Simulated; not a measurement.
# Run report: AlP, single-point calculation (part 1 of 2)

System: AlP (slab, 6 atoms in the cell).
Method: DFT PBEsol, scalar-relativistic, plane waves, PAW, spin-polarised.

The structure derives from an entry of the Crystallography Open Database. It belongs to a series of runs on one base structure; here: the slab alone at its places under the adsorbate. Figures and captions count atoms from 1; the log counts them from 0 in places.

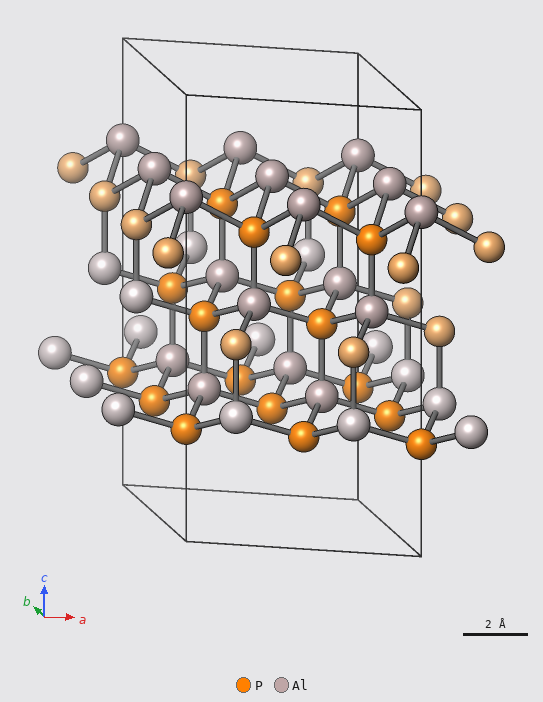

**Figure 1.** The structure as given in the input (ball-and-stick view of the 2 × 2 repeat of the cell, with the vacuum cut short, seen slightly off an axis; neighbours outside the cell are drawn fainter). Near neighbours in the crystal (not all of them lie inside the picture): P has 3 Al at 2.36 Å; Al has 4 P at 2.35 to 2.36 Å; P has 4 Al at 2.35 to 2.57 Å; Al has 3 P at 2.57 Å.

The input:
```yaml
crystal:
  lattice:
    - [3.85443906, 0.0, 0.0]
    - [-1.92721953, 3.33804215, 0.0]
    - [0.0, 0.0, 25.021056488]
  atoms:
    - { symbol: P, position: [0.0, 0.0, 0.3397138728], spin: -0.29 }
    - { symbol: Al, position: [0.333333333, 0.666666666, 0.3711587468] }
    - { symbol: P, position: [0.333333333, 0.666666666, 0.4654933791] }
    - { symbol: Al, position: [0.666666667, 0.333333333, 0.4971395782] }
    - { symbol: P, position: [0.666666667, 0.333333333, 0.59097843], spin: -0.22 }
    - { symbol: Al, position: [0.0, 0.0, 0.6424626149] }
basis:
  ecutwfc: 420.0
  fft_grid_basis: typed
kpoints:
  mp_grid: { grid: [9, 9, 1] }
hamiltonian:
  xc: pbesol
scf:
  occupations: { method: gaussian, width: 0.05 }
output:
  forces: true
  eigenvalues: true
  populations: true
  write_density: true
  volumetric_format: npy
efield:
  axis: 3
  dipole_correction: true
  ramp_width: 0.04
magnetization:
  spin_polarized: true
```

Run as:
```bash
dft run input.yaml --threads 2 --pin off --max-ram 4423MiB --backend cpu --events-out ev --progress --plain --runs-dir out
```

The program's output:
```
Engine: dft, aarch64-unknown-linux-gnu
Pseudopotentials: kind: paw
Pseudopotential: P, paw, valence charge 5, recommended cutoff 420 eV (normal), P.paw
Pseudopotential: Al, paw, valence charge 3, recommended cutoff 420 eV (normal), Al.paw
Functional definition: PBEsol
  exchange = pbesol_x
  correlation = pbesol_c
Crystal: 6 atoms, lattice volume = 321.928 Å³
Basis set: ecut = 420 eV, 6323 PW (Γ), exchange–correlation on 54×54×360 points (8 copies of the dense FFT grid, shifted against one another)
Bands: 19, of which v1, the nominal top of the filled ones, is band 12 counted from 1 (11 counted from 0)
Symmetry: 6 space group operations
k-points: 12 of 81 (time reversal used)
Non-local potential: P, projectors of the file, l = 0: 2, l = 1: 2, l = 2: 2
Non-local potential: Al, projectors of the file, l = 0: 2, l = 1: 2, l = 2: 1
PAW form: soft (Blöchl's): semilocal exchange-correlation on the pseudo side does not see the compensation charge
PAW frozen core: P, regenerated for the run's functional, and the local potential with it (the file was generated under x = pbe(κ = 0.804, μ = 0.2195149727645171), c = pbe(β = 0.06672455060314922))
PAW frozen core: Al, regenerated for the run's functional, and the local potential with it (the file was generated under x = pbe(κ = 0.804, μ = 0.2195149727645171), c = pbe(β = 0.06672455060314922))
PAW one-centre angular grid: P, 110 points (default); XC on 64 Gauss nodes
PAW one-centre angular grid: Al, 110 points (default); XC on 64 Gauss nodes
Initial density: superposition of atomic densities (neutral atoms: chi_scale 0, normalization atom)
Starting moments: Σ|m| = 0.51 μB on 2 of 6 sites
Initial wavefunctions: pseudopotential atomic-orbital guess
Functional: x = pbesol(κ = 0.804, μ = 0.12345679012345678), c = pbesol(β = 0.046)
```

Run time: the PBEsol single point behind this (6 atoms in its input) took 20 s (wall time) on 2 threads of Arm Neoverse V2, with a peak memory of 0.55 GiB. The host was shared with other jobs. The program was a development build.
